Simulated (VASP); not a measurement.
# RuAs₂ seen along its three axes

RuAs₂, orthorhombic, space group Pnnm (No. 58); a = 5.395 Å, b = 6.133 Å and c = 2.953 Å. The picture shows the structure after relaxing cell and atoms with LDA in VASP.

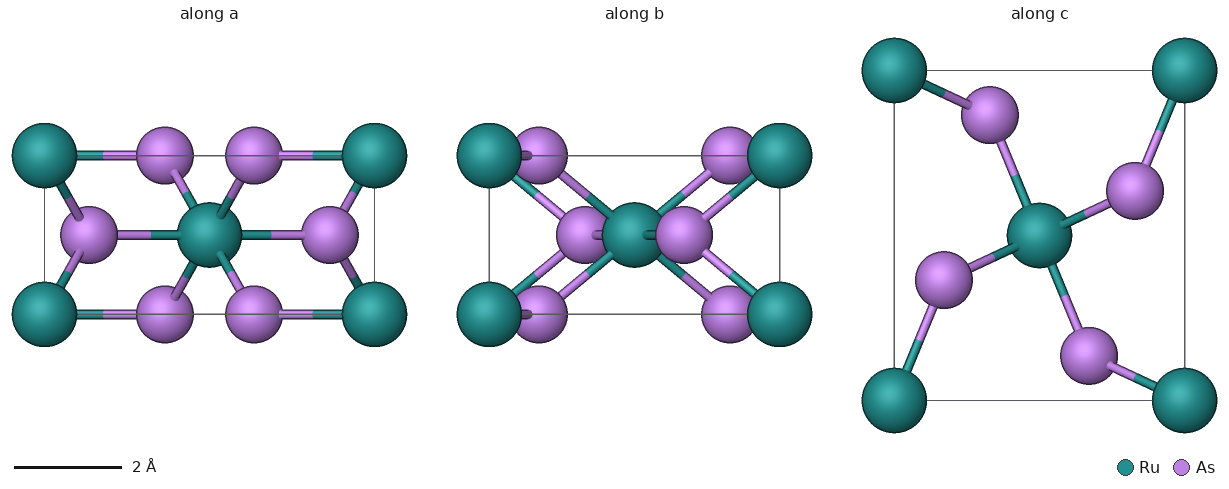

All three outlines are rectangles: b and c (6.13 by 2.95 Å) down a, a and c (5.40 by 2.95 Å) down b and a and b (5.40 by 6.13 Å) down c.

Atoms that lie behind one another merge in such a view: the 15 balls drawn show at 11 places down a, 11 places down b and 9 places down c.

Run time: 63 s on 4 MPI ranks of AMD EPYC 9R45 (Zen 5), shared host (VASP, relaxation (driven by ASE), LDA, As2Ru, 6 atoms, k-mesh 5×4×8, cutoff 400 eV).
